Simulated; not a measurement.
# Magnetic state of MnGa from several starts, part 2 of 2

Wanted: the moments of MnGa and the energy of each order that was tried.

Plane-wave spin-polarised DFT; first run at LDA; each input names its own settings.

So far, largest site moment (μB): step 2 (order 1, typed as ferro +) 1.84; step 3 (start 2: antiferro q=(0,1/2,1/2) +−) 1.83.

In doubt: warnings of the run leave room for a lower electronic state (steps 4, 5), so energies may not be the lowest and differences between runs may mislead.

## 4. Run 3 (antiferro q=(0,0,1/2) +−)

Level of this step: LDA; plane-wave spin-polarised DFT, collinear, default PAW files, self-consistent single point.

The density is converged from the given moments; the state reached depends on that start.

The cell is doubled to 4 atoms to hold this order.

This run holds the same structure in another cell (b 5.495 → 2.747 Å, c 4.951 → 8.238 Å, α 56.3 → 90.0°, β 106.1 → 90.0°).

input.yaml

```yaml
crystal:
  lattice:
    - [2.7474042958, 0.0, 0.0]
    - [-1.3737021479, 2.3793219146, 0.0]
    - [0.0, 0.0, 8.237676]
  atoms:
    - { symbol: Mn, position: [0.0, 0.0, 0.0], spin: 3.5 }
    - { symbol: Mn, position: [0.0, 0.0, 0.5], spin: -3.5 }
    - { symbol: Ga, position: [0.33333333, 0.66666667, 0.25] }
    - { symbol: Ga, position: [0.33333333, 0.66666667, 0.75] }
magnetization:
  spin_polarized: true
kpoints:
  mp_grid: { grid: [16, 16, 5] }
hamiltonian:
  xc: lda
scf:
  occupations: { method: fermi_dirac, width: 0.1 }
checkpoint:
  write: ground.run
  compress: false
  write_wavefunctions: false
  write_every: 100000
```

Run with:

```sh
$ dft run input.yaml --threads 2 --pin off --max-ram 5120MiB --backend cpu --events-out ev --progress --plain --runs-dir out
```

Numbers of over 12 decimals in the logs are rounded to 6 here.

The program printed:

```text
[...]
Crystal: 4 atoms, lattice volume = 53.849 Å³
Basis set: ecut = 420 eV, 1053 PW (Γ)
Bands: 38, of which v1, the nominal top of the filled ones, is band 28 counted from 1 (27 counted from 0)
Symmetry: 12 space group operations
[...]
k-points: 90 of 1280 (time reversal used)
[...]
Starting moments: Σ|m| = 7 μB on 2 of 4 sites
[...]
Absolute magnetization: 4.0593 μB (∫|ρ↑−ρ↓|, with the PAW one-centre terms)
[...]
Per-site moments (μB) at R_I (Å): [(1.889361, 1.072284), (-1.889361, 1.072284), (5.406836120967403e-17, 1.072284), (-7.81069500779834e-17, 1.072284)]
Free energy (F): -15096.395842 eV
[...]
Internal energy: -15096.269273 eV  (E = F + TS)
E sigma→0 (E₀):  -15096.332558 eV
Entropy (-TS):   -0.126569 eV (-31.642 meV/atom)
Fermi energy:    14.683671 eV
[...]
[key lines of the parts left out:]
SCF converged after 13 iterations
Magnetization: 0.0000 μB (28.0000 up, 28.0000 down)
```

Wall time 16 s (2 threads of Arm Neoverse V1, shared host); peak memory 0.48 GiB; 32 s of CPU time.

Site moment by atom:

| atom | site moment (μB) |
| --- | --- |
| Mn1 | 1.89 |
| Mn2 | -1.89 |
| Ga3 | 0.00 |
| Ga4 | 0.00 |

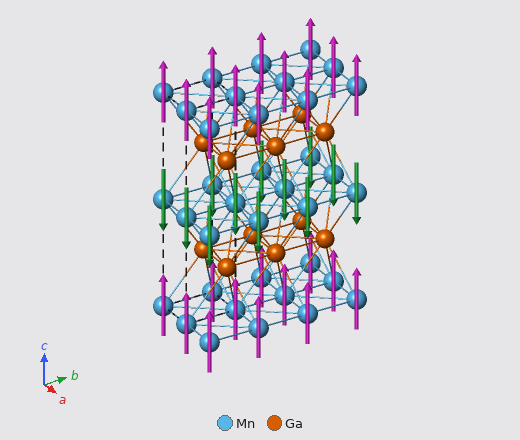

Site moment as arrows, the longest 1.89 μB. Up and down stand for the sign. Arrows give size and sign along the axis of quantisation, drawn up and down the page. The two directions have two colours. 2×3×1 cells are drawn. Some periodic images of atoms are drawn too.

The run ends antiferromagnetic, with moments up to 1.89 μB, 4.82 meV an atom above the first run in free energy.

## 5. Run 4 (antiferro q=(0,1/2,0) +−)

This order needs a doubled cell of 4 atoms.

This run holds the same structure in another cell (b 2.747 → 5.495 Å, c 8.238 → 4.119 Å).

input.yaml, the sections that differ from step 4:

```yaml
crystal:
  lattice:
    - [2.7474042958, 0.0, 0.0]
    - [-2.7474042958, 4.7586438292, 0.0]
    - [0.0, 0.0, 4.118838]
  atoms:
    - { symbol: Mn, position: [0.0, 0.0, 0.0], spin: 3.5 }
    - { symbol: Mn, position: [0.0, 0.5, 0.0], spin: -3.5 }
    - { symbol: Ga, position: [0.33333333, 0.333333335, 0.5] }
    - { symbol: Ga, position: [0.33333333, 0.833333335, 0.5] }
kpoints:
  mp_grid: { grid: [16, 8, 10] }
# magnetization, hamiltonian, scf, checkpoint: as in step 4
```

The program printed:

```text
[...]
Crystal: 4 atoms, lattice volume = 53.849 Å³
Basis set: ecut = 420 eV, 1051 PW (Γ)
Bands: 38, of which v1, the nominal top of the filled ones, is band 28 counted from 1 (27 counted from 0)
Symmetry: 4 space group operations
[...]
k-points: 246 of 1280 (time reversal used)
[...]
Starting moments: Σ|m| = 7 μB on 2 of 4 sites
[...]
Absolute magnetization: 4.4648 μB (∫|ρ↑−ρ↓|, with the PAW one-centre terms)
[...]
Per-site moments (μB) at R_I (Å): [(2.053108, 1.072284), (-2.053108, 1.072284), (0.024357, 1.072284), (-0.024357, 1.072284)]
Free energy (F): -15096.384179 eV
[...]
Internal energy: -15096.246317 eV  (E = F + TS)
E sigma→0 (E₀):  -15096.315248 eV
Entropy (-TS):   -0.137862 eV (-34.465 meV/atom)
Fermi energy:    14.841905 eV
[...]
[key lines of the parts left out:]
SCF converged after 13 iterations
Magnetization: 0.0000 μB (28.0000 up, 28.0000 down)
```

Wall time 45 s (2 threads); peak memory 0.79 GiB; 90 s of CPU time.

The run ends antiferromagnetic, with moments up to 2.05 μB, 7.74 meV an atom above the first run in free energy.

## 6. Ranking

Lowest of the starts tried; no proof of the ground state. Ranking, by row:

| typed order | final state | order kept | energy over the lowest (meV an atom) | energy (meV a magnetic atom) | largest moment (μB) | net moment (μB a cell) | atoms |
| --- | --- | --- | --- | --- | --- | --- | --- |
| ferro + | ferromagnetic | yes | 0 | 0 | 1.836 | 1.782 | 2 |
| antiferro q=(0,0,1/2) +- | antiferromagnetic | yes | 4.821 | 9.642 | 1.889 | 0 | 4 |
| antiferro q=(0,1/2,0) +- | antiferromagnetic | yes | 7.737 | 15.47 | 2.053 | 0 | 4 |
| antiferro q=(0,1/2,1/2) +- | antiferromagnetic | yes | 24.41 | 48.81 | 1.833 | 0 | 4 |

## 7. Check by the couplings

Couplings from a run on the lowest state (constrained moments), the nearest shells, then any above a tenth of the largest J:

| pair | distance (Å) | mean J (meV) | range within the shell (meV) |
| --- | --- | --- | --- |
| Mn–Mn | 2.75 | -5.98 | 0 |
| Mn–Mn | 4.12 | 4.88 | 0 |
| Mn–Mn | 4.76 | -2.31 | 0 |
| Mn–Mn | 4.95 | -0.683 | 0 |
| Mn–Mn | 5.49 | 1.26 | 0 |
| Mn–Mn | 6.29 | 0.626 | 0 |
| Mn–Mn | 6.87 | -0.789 | 0 |
| Mn–Mn | 7.27 | 0.857 | 0 |
| Mn–Mn | 8.24 | 0.349 | 1.7 |

With E = −Σ J e·e over ordered pairs, summed pair by pair out to 11.74 Å, the orders cost (meV a magnetic atom):

| typed order | self-consistent | from the couplings |
| --- | --- | --- |
| ferro + | 0.0 | 0.0 |
| antiferro q=(0,0,1/2) +- | 9.6 | -0.9 |
| antiferro q=(0,1/2,0) +- | 15.5 | -48.1 |
| antiferro q=(0,1/2,1/2) +- | 48.8 | -46.8 |

## 8. Summary of results

| Quantity | Value |
| --- | --- |
| lowest state found | ferromagnetic (typed ferro +) |
| largest site moment in that state | 1.84 μB |
| net moment a cell in that state | 1.78 μB |
| next state | antiferromagnetic, 9.64 meV a magnetic atom higher |

**Reading.** Of the runs that finished, the ferromagnetic state from the start «ferro +» lies lowest, with moments up to 1.84 μB, 9.6 meV a magnetic atom below the next, an antiferromagnetic state. A coupling run on the lowest state with moments reads a negative rotation (-53 meV a cell at q = (0.06, 0.38, 0.20) of its cell, a point of a coarse mesh), so another order, collinear or not, may lie lower; for orders in the ranking the self-consistent energies outweigh this reading. The couplings rank the orders otherwise than the self-consistent runs; why was not tested. These are free energies at a smearing of 0.1 eV; extrapolated to zero width the step to the next state is 14.8 meV a magnetic atom.

**Limits.** The k meshes of the cells are not all equivalent, which blurs small differences. Only free energies at a smearing of 0.1 eV are compared; with states at the Fermi level the differences shift at zero width. Only 4 distinct collinear end states were compared; further patterns, canted and longer-period orders are not in the ranking. The cell is a computed entry of a database, at its computed volume; whether it is the phase that this substance takes at low temperature was not checked, so the results belong to this structure alone.

[Logs and program files are shortened in this print: banners, set-up blocks, solver, clock and traceback lines can be left out without a mark of their own.]

[Logs are printed without paths, hosts, clocks, repeated set-up lines and the standing remarks that a program may print on its own settings, such as how far it seeks lower states.]

[Hosts, paths, dates, database ids (printed as entryN), source tags and the programs' standing remarks are cut or masked in the printed files.]

[Where a cell is said to come from a database of computed structures, the database is the Materials Project.]
